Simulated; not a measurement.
# Geometry relaxation, with input and output: SiH4

System: SiH4.
Method: RKS PBE0-D4/def2-TZVP.

Figures and captions count atoms from 1; the log counts them from 0 in places.

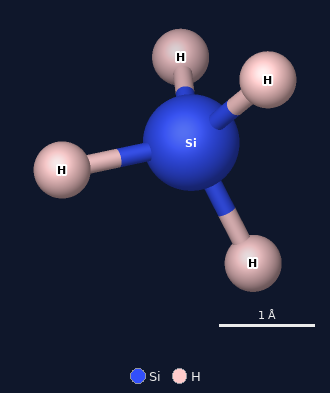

Fig. 1: The input geometry (ball-and-stick view, seen at a tilt). Bond lengths as drawn: H–Si 1.48 to 1.49 Å.

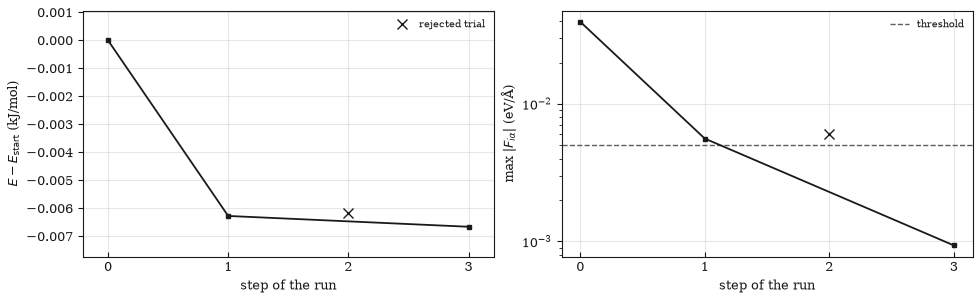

Fig. 2: Progress of the relaxation, step by step (the first geometry is step 0 here and step 1 in the log). Over 3 geometry steps the energy falls by 0.01 kJ/mol. Largest force component: 0.04 eV/Å at the start, 0.00094 eV/Å at the end. The line search rejected the trial step at point 2 (counted from 0) and went back. No atom moves by more than 0.005 Å after the best rigid fit.

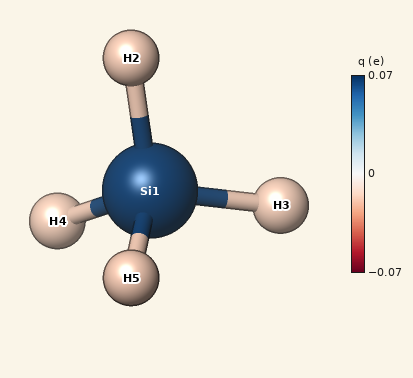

Fig. 3: Mulliken charges, as the colour of each atom (ball-and-stick view, seen at a tilt; atoms are numbered from 1 in the order of the input; Mulliken charges depend strongly on the basis). By element: Si +0.07 and H −0.02 e.

The input that produced these results follows, with the program's output.

The input
```yaml
crystal:
  periodic: [false, false, false]
  atoms:
    - {symbol: Si, position_ang: [-0.012748, -0.146219, -1.424716]}
    - {symbol: H, position_ang: [-1.145342, 0.517683, -0.731808]}
    - {symbol: H, position_ang: [1.050493, 0.849827, -1.710785]}
    - {symbol: H, position_ang: [-0.492807, -0.731799, -2.702864]}
    - {symbol: H, position_ang: [0.532788, -1.225265, -0.563498]}
basis:
  gaussian: {orbitals: def2-TZVP}
hamiltonian: {xc: pbe0, dispersion: d4}
relax: {f_tol: 0.005, max_steps: 200}
```

Command:
```bash
dft run in.yaml --threads 4 --pin off --events-out ev --progress --plain --max-ram 9574MiB
```

What the program printed
```
Functional definition: PBE0
  name "PBE0"
  cite "Adamo & Barone, J. Chem. Phys. 110, 6158 (1999) doi:10.1063/1.478522"
  cite "Perdew, Burke & Ernzerhof, Phys. Rev. Lett. 77, 3865 (1996) doi:10.1103/PhysRevLett.77.3865"
  parent pbe
  parameter a = 0.25
  parameter kappa = 0.804
  parameter beta = 0.06672455060314922
  exchange = (1 - a)*pbe_x(kappa = kappa, mu = beta*pi^2/3) + a*exact_x
  correlation = pbe_c(beta = beta)
444 factors; their error is unknown
mean field evaluation 1: about -7938.7878 eV, gradient 8.5e0 eV
mean field evaluation 2: about -7939.0065 eV, gradient 3.9e0 eV
mean field evaluation 4: about -7939.0511 eV, gradient 7.9e-2 eV
mean field evaluation 8: about -7939.0853 eV, gradient 4.2e-4 eV
mean field -7939.08533116 eV, -291.7560046149 hartree, gradient 6.6e-5 eV, S^2 0.000000; 0 other end points of the search recorded, 0 dependent functions left out
the calculation of the forces begins
reference -7939.08535746 eV, -291.7560055814 hartree; 9, 9 occupied and 52, 52 virtual orbitals, 444 factors
relax step   1: F+E_penalty+E_count = -7939.11991272 eV  Δ(F+E_penalty+E_count) = +0.000e0 eV  max|allowed force component| = 3.959e-2 eV/Å  Δτ_max = 0.0000 Å  (17 SCF iters, accepted)
these checks for a lower state are left out or cut short: starts, cluster_reference, orbital_swaps, neighbouring_geometries, increment
444 factors; their error is unknown
mean field evaluation 16: about -7939.0854 eV, gradient 1.8e-5 eV
mean field -7939.08539647 eV, -291.7560070147 hartree, gradient 1.8e-5 eV, S^2 0.000000; 0 other end points of the search recorded, 0 dependent functions left out
the calculation of the forces begins
reference -7939.08542277 eV, -291.7560079812 hartree; 9, 9 occupied and 52, 52 virtual orbitals, 444 factors
relax step   2: F+E_penalty+E_count = -7939.11997793 eV  Δ(F+E_penalty+E_count) = -6.520e-5 eV  max|allowed force component| = 5.600e-3 eV/Å  Δτ_max = 0.0030 Å  (17 SCF iters, accepted)
these checks for a lower state are left out or cut short: starts, cluster_reference, orbital_swaps, neighbouring_geometries, increment
444 factors; their error is unknown
mean field -7939.08539582 eV, -291.7560069911 hartree, gradient 2.7e-5 eV, S^2 0.000000; 0 other end points of the search recorded, 0 dependent functions left out
the calculation of the forces begins
reference -7939.08542212 eV, -291.7560079576 hartree; 9, 9 occupied and 52, 52 virtual orbitals, 444 factors
relax step   3: F+E_penalty+E_count = -7939.11997666 eV  Δ(F+E_penalty+E_count) = +1.264e-6 eV  max|allowed force component| = 6.068e-3 eV/Å  Δτ_max = 0.0011 Å  (15 SCF iters, rejected (line search))
these checks for a lower state are left out or cut short: starts, cluster_reference, orbital_swaps, neighbouring_geometries, increment
444 factors; their error is unknown
mean field -7939.08540030 eV, -291.7560071556 hartree, gradient 9.2e-6 eV, S^2 0.000000; 0 other end points of the search recorded, 0 dependent functions left out
the calculation of the forces begins
reference -7939.08542660 eV, -291.7560081221 hartree; 9, 9 occupied and 52, 52 virtual orbitals, 444 factors
relax step   4: F+E_penalty+E_count = -7939.11998172 eV  Δ(F+E_penalty+E_count) = -3.793e-6 eV  max|allowed force component| = 9.357e-4 eV/Å  Δτ_max = 0.0005 Å  (14 SCF iters, accepted)
444 factors; their error is unknown
mean field evaluation 32: about -7939.0854 eV, gradient 1.3e-2 eV
mean field -7939.08540030 eV, -291.7560071556 hartree, gradient 1.6e-5 eV, S^2 0.000000; 1 other end points of the search recorded, 0 dependent functions left out
the calculation of the forces begins
reference -7939.08542660 eV, -291.7560081221 hartree; 9, 9 occupied and 52, 52 virtual orbitals, 444 factors
Total energy: -7939.12000802 eV, -291.7572789659 hartree
Atom 0 at    -0.013564    -0.147203    -1.426828 Å, force     0.000185     0.000193     0.000146 eV/Å
Atom 1 at    -1.143937     0.518462    -0.731466 Å, force    -0.000713    -0.000127    -0.000125 eV/Å
Atom 2 at     1.050098     0.849714    -1.708210 Å, force     0.000172     0.000075    -0.000896 eV/Å
Atom 3 at    -0.493783    -0.732868    -2.703934 Å, force     0.000494     0.000573     0.000936 eV/Å
Atom 4 at     0.533570    -1.223878    -0.563233 Å, force    -0.000138    -0.000715    -0.000061 eV/Å
Dipole moment:    -0.000041    -0.000049    -0.000094 e Å
```

Trajectory as extended XYZ (Å, eV, eV/Å), 4 frames, from step=1 to step=4
```
5
Properties=species:S:1:pos:R:3:forces:R:3 step=1 energy=-7939.11991
Si   -0.0127   -0.1462   -1.4247   -0.0121  -0.0153  -0.0396
H    -1.1453    0.5177   -0.7318    0.0033   0.0063   0.0073
H     1.0505    0.8498   -1.7108    0.0004   0.0017   0.0127
H    -0.4928   -0.7318   -2.7029    0.0027   0.0036   0.0119
H     0.5328   -1.2253   -0.5635    0.0057   0.0037   0.0076
5
Properties=species:S:1:pos:R:3:forces:R:3 step=2 energy=-7939.11998
Si   -0.0137   -0.1473   -1.4270    0.0003   0.0001  -0.0025
H    -1.1436    0.5185   -0.7314   -0.0029  -0.0001  -0.0003
H     1.0500    0.8497   -1.7078    0.0003   0.0001  -0.0028
H    -0.4940   -0.7331   -2.7043    0.0024   0.0029   0.0056
H     0.5336   -1.2236   -0.5632   -0.0002  -0.0029   0.0000
5
Properties=species:S:1:pos:R:3:forces:R:3 step=3 energy=-7939.11998 accepted=F
Si   -0.0135   -0.1472   -1.4267    0.0000   0.0000   0.0001
H    -1.1438    0.5182   -0.7317   -0.0054   0.0031   0.0033
H     1.0499    0.8495   -1.7083    0.0050   0.0047  -0.0014
H    -0.4936   -0.7326   -2.7035   -0.0023  -0.0028  -0.0061
H     0.5334   -1.2237   -0.5635    0.0026  -0.0051   0.0041
5
Properties=species:S:1:pos:R:3:forces:R:3 step=4 energy=-7939.11998
Si   -0.0136   -0.1472   -1.4268    0.0002   0.0002   0.0001
H    -1.1439    0.5185   -0.7315   -0.0007  -0.0001  -0.0001
H     1.0501    0.8497   -1.7082    0.0002   0.0001  -0.0009
H    -0.4938   -0.7329   -2.7039    0.0005   0.0006   0.0009
H     0.5336   -1.2239   -0.5632   -0.0001  -0.0007  -0.0001
```

Summary

- outcome: converged
- total energy: −7939.1200 eV
- mean-field energy: −7939.0854 eV
- dispersion energy: −0.0346 eV
- SCF solution under orbital rotations: stable
- largest force (length of the vector) at the end: 0.001 eV/Å
- dipole moment: 0.00 D
- hardware: 4 threads of Arm Neoverse V1, 23 GiB of memory available, shared host
- wall time: 1.1 s (CPU time 3.5 s)
- peak memory: 0.52 GiB
